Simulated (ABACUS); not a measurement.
**Run report: Pt, single-point calculation at one volume of an equation of state (part 1 of 2)**

Pt (1 atom in the cell), computed with Kohn-Sham DFT of a periodic cell, revTPSS, SG15 ONCV 1.2 PBE, no spin polarisation (ABACUS 3.10.1).

The structure derives from an entry of the Crystallography Open Database. It belongs to a series of runs on one base structure; here: volume scaled by 1.02.

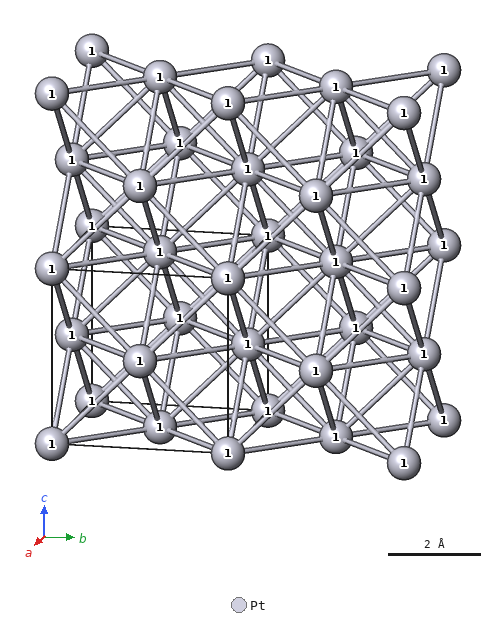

Fig. 1: The structure as given in the input (ball-and-stick view of the cell 4 times as large as that of the calculation, set on its symmetry axes, repeated 1 × 2 × 2, seen slightly off an axis; atoms are numbered from 1 in the order of the input).

### Summary

```csv
quantity,value
outcome,converged
space group (tolerance 0.01 Å),Fm-3m (225)
electrons treated,18
free energy,−3297.9563 eV
Fermi energy,22.634 eV
gap on the k-point mesh,none (metallic)
pressure,−6.63 GPa
largest force (length of the vector),under 0.001 eV/Å
hardware,"4 threads of Intel Xeon (Sapphire Rapids), 16 GiB of memory available, shared host"
```

### Remarks

Spin–orbit coupling is left out, which matters for Pt. The cell is under a tension of 6.6 GPa at this level, so it is not at its equilibrium volume.

### Input file
```
INPUT_PARAMETERS
suffix              Pt
calculation         scf
basis_type          pw
pseudo_dir          ./
latname             fcc
symmetry            1
dft_functional      MGGA_X_REVTPSS+MGGA_C_REVTPSS
ecutwfc             97
pseudo_rcut         10
nspin               1
nbands              13
ks_solver           dav
smearing_method     fd
smearing_sigma      0.00367493
scf_thr             1e-08
scf_nmax            100
mixing_type         broyden
mixing_beta         0.7
cal_force           1
cal_stress          1
mixing_tau          1
kpar                4
```

### File STRU
```
ATOMIC_SPECIES
Pt 195.0840 Pt_ONCV_PBE-1.2.upf

LATTICE_CONSTANT
7.4602096633

ATOMIC_POSITIONS
Direct

Pt
0.0
1
0.0000000000 0.0000000000 0.0000000000 1 1 1
```

### File KPT
```
K_POINTS
0
Gamma
8 8 8 0 0 0
```

Command:
```bash
OMP_NUM_THREADS=1 mpirun -np 4 abacus > log
```

### Log
```
ABACUS v3.10.1

               Atomic-orbital Based Ab-initio Computation at UStc

 ------------------------------------------------------------------------------------

 READING GENERAL INFORMATION
                           global_out_dir = OUT.Pt/
                           global_in_card = INPUT
                               pseudo_dir = ./
                              orbital_dir =
                                    DSIZE = 4
                                    GSIZE = 1

 READING UNITCELL INFORMATION
                                    ntype = 1
                  lattice constant (Bohr) = 7.46021
              lattice constant (Angstrom) = 3.94777

 READING ATOM TYPE 1
                               atom label = Pt
                      L=0, number of zeta = 1
                      L=1, number of zeta = 1
                      L=2, number of zeta = 1
             number of atom for this type = 1

                        TOTAL ATOM NUMBER = 1
DIRECT COORDINATES
    atom                   x                   y                   z     mag                  vx                  vy                  vz
taud_Pt1            0.0000000000        0.0000000000        0.0000000000  0.0000        0.0000000000        0.0000000000        0.0000000000

                          Volume (Bohr^3) = 103.799
                             Volume (A^3) = 15.3814

 Lattice vectors: (Cartesian coordinate: in unit of a_0)
                 -0.5                  +0                +0.5
                   +0                +0.5                +0.5
                 -0.5                +0.5                  +0
 Reciprocal vectors: (Cartesian coordinate: in unit of 2 pi/a_0)
                   -1                  -1                  +1
                   +1                  +1                  +1
                   -1                  +1                  -1
 The esolver type has been set to : ksdft_pw

                PAO radial cut off (Bohr) = 10

 Read in pseudopotential file is Pt_ONCV_PBE-1.2.upf
                     pseudopotential type = NC
          exchange-correlation functional = PBE
                 nonlocal core correction = 0
                        valence electrons = 18
                                     lmax = 3
                           number of zeta = 0
                     number of projectors = 8
                           L of projector = 0
                           L of projector = 0
                           L of projector = 1
                           L of projector = 1
                           L of projector = 2
                           L of projector = 2
                           L of projector = 3
                           L of projector = 3
 XC functional updated to : MGGA_X_REVTPSS+MGGA_C_REVTPSS
          exchange-correlation functional = MGGA_X_REVTPSS+MGGA_C_REVTPSS
     initial pseudo atomic orbital number = 0

 SETUP THE ELECTRONS NUMBER
            electron number of element Pt = 18
      total electron number of element Pt = 18
            AUTOSET number of electrons:  = 18
                           occupied bands = 9
                                   NBANDS = 13
                                   NLOCAL = 9

%%%%%%%%%%%%%%%%%%%%%%%%%%%%%%%%%%%%%%%%%%%%%%%%%%%%%%%%%%%%%%%%%%%%%%%%%%%%%%%%%%%%%%%%%%%%%%%%%%%%%%%%%%
 Warning: the number of valence electrons in pseudopotential > 10 for Pt: [Xe] 4f14 5d9 6s1
 Pseudopotentials with additional electrons can yield (more) accurate outcomes, but may be less efficient.
 If you're confident that your chosen pseudopotential is appropriate, you can safely ignore this warning.
%%%%%%%%%%%%%%%%%%%%%%%%%%%%%%%%%%%%%%%%%%%%%%%%%%%%%%%%%%%%%%%%%%%%%%%%%%%%%%%%%%%%%%%%%%%%%%%%%%%%%%%%%%

 SETUP THE PLANE WAVE BASIS
 energy cutoff for charge/potential (unit:Ry) = 388
            fft grid for charge/potential = [ 36, 36, 36 ]
                        fft grid division = [ 1, 1, 1 ]
        big fft grid for charge/potential = [ 36, 36, 36 ]
                                     nbxx = 46656
                                     nrxx = 46656

 SETUP PLANE WAVES FOR CHARGE/POTENTIAL
                    number of plane waves = 13371
                         number of sticks = 745

 PARALLEL PW FOR CHARGE/POTENTIAL
     PROC   COLUMNS(POT)             PW
        1            745          13371
 --------------- sum -------------------
        1            745          13371
                            number of |g| = 183
                                  max |g| = 544
                                  min |g| = 0

----------- Double Check Mixing Parameters Begin ------------
mixing_type: broyden
mixing_beta: 0.7
mixing_gg0: 1
mixing_gg0_min: 0.1
mixing_ndim: 8
----------- Double Check Mixing Parameters End ------------

 LATTICE VECTORS: (CARTESIAN COORDINATE: IN UNIT OF A0)
                 -0.5                  +0                +0.5
                   +0                +0.5                +0.5
                 -0.5                +0.5                  +0
                       right hand lattice = 1
                                   NORM_A = 0.707107
                                   NORM_B = 0.707107
                                   NORM_C = 0.707107
                           ALPHA (DEGREE) = 60
                           BETA  (DEGREE) = 60
                           GAMMA (DEGREE) = 60

 The lattice vectors have been changed (STRU_SIMPLE.cif)

(for optimal symmetric configuration:)
                             BRAVAIS TYPE = 3
                     BRAVAIS LATTICE NAME = 03. Cubic F (face-centered)
                                    ibrav = 3
                                    IBRAV = 3
                                  BRAVAIS = FACE CENTERED CUBIC
                       LATTICE CONSTANT A = 1
Original cell was already a primitive cell.
                        ROTATION MATRICES = 48
              PURE POINT GROUP OPERATIONS = 48
                   SPACE GROUP OPERATIONS = 48
                              POINT GROUP = O_h
               POINT GROUP IN SPACE GROUP = O_h

 SETUP K-POINTS
                                    nspin = 1
                   Input type of k points = Monkhorst-Pack(Gamma)
                                   nkstot = 512
                       right hand lattice = 1
(for reciprocal lattice: )
                             BRAVAIS TYPE = 2
                     BRAVAIS LATTICE NAME = 02. Cubic I (body-centered)
                                    ibrav = 2
                       right hand lattice = 1
(for k-lattice: )
                             BRAVAIS TYPE = 2
                     BRAVAIS LATTICE NAME = 02. Cubic I (body-centered)
                                    ibrav = 2
                       right hand lattice = 1
                        ROTATION MATRICES = 48
                               nkstot_ibz = 29
K-POINTS REDUCTION ACCORDING TO SYMMETRY
     IBZ    DIRECT_X    DIRECT_Y    DIRECT_Z  WEIGHT  ibz2bz
       1  0.00000000  0.00000000  0.00000000  0.0020       0
       2  0.12500000  0.12500000  0.12500000  0.0156       1
       3  0.25000000  0.25000000  0.25000000  0.0156       2
       4  0.37500000  0.37500000  0.37500000  0.0156       3
       5  0.50000000  0.50000000  0.50000000  0.0078       4
       6  0.12500000  0.12500000  0.00000000  0.0117       9
       7  0.25000000  0.25000000  0.12500000  0.0469      10
       8  0.37500000  0.37500000  0.25000000  0.0469      11
       9  0.50000000  0.50000000  0.37500000  0.0469      12
      10  0.50000000  0.37500000  0.37500000  0.0469      13
      11  0.37500000  0.25000000  0.25000000  0.0469      14
      12  0.12500000  0.12500000  0.25000000  0.0234      15
      13  0.25000000  0.25000000  0.00000000  0.0117      18
      14  0.37500000  0.37500000  0.12500000  0.0469      19
      15  0.50000000  0.50000000  0.25000000  0.0469      20
      16 -0.37500000  0.37500000  0.37500000  0.0469      21
      17  0.50000000  0.25000000  0.25000000  0.0234      22
      18  0.37500000  0.37500000  0.00000000  0.0117      27
      19  0.50000000  0.50000000  0.12500000  0.0469      28
      20 -0.25000000  0.37500000  0.37500000  0.0234      29
      21  0.50000000  0.50000000  0.00000000  0.0059      36
      22  0.37500000  0.25000000  0.12500000  0.0469      83
      23  0.50000000  0.37500000  0.25000000  0.0938      84
      24  0.50000000  0.37500000 -0.37500000  0.0469      85
      25  0.50000000  0.37500000  0.12500000  0.0469      92
      26  0.50000000  0.37500000 -0.25000000  0.0938      93
      27 -0.37500000  0.37500000  0.25000000  0.0469      94
      28 -0.12500000  0.50000000  0.37500000  0.0234     101
      29  0.50000000  0.25000000 -0.25000000  0.0117     166

                               nkstot now = 29
[... K-POINTS DIRECT COORDINATES: 29 rows ...]

           k-point number in this process = 8
       minimum distributed K point number = 7
[... stars of the k points ...]

[... K-POINTS CARTESIAN COORDINATES: 8 rows ...]

[... K-POINTS DIRECT COORDINATES: 8 rows ...]

 SETUP PLANE WAVES FOR WAVE FUNCTIONS
     energy cutoff for wavefunc (unit:Ry) = 97
              fft grid for wave functions = [ 36, 36, 36 ]
                    number of plane waves = 2085
                         number of sticks = 211

 PARALLEL PW FOR WAVE FUNCTIONS
     PROC   COLUMNS(POT)             PW
        1            211           2085
 --------------- sum -------------------
        1            211           2085

 SETUP NONLOCAL PSEUDOPOTENTIALS IN PLANE WAVE BASIS
 Pt non-local projectors:
 projector 1 L=0
 projector 2 L=0
 projector 3 L=1
 projector 4 L=1
 projector 5 L=2
 projector 6 L=2
 projector 7 L=3
 projector 8 L=3
      TOTAL NUMBER OF NONLOCAL PROJECTORS = 32

 Init Non-Local PseudoPotential table :
 Init Non-Local-Pseudopotential done.

                                     npwx = 1696

 -------------------------------------------
 SELF-CONSISTENT
 -------------------------------------------
                                 init_chg = atomic

 PW ALGORITHM --------------- ION=   1  ELEC=   1--------------------------------
 Notice: Threshold on eigenvalues was too large.
 hsover_error=0.18 > DRHO=0.00934012
 Origin diag ethr = 0.01
 New diag ethr = 5.18896e-05

 Density error is 0.0055391398941
                          Error Threshold = 5.18895722707e-05
----------------------------------------------------------
     Energy           Rydberg                 eV
```
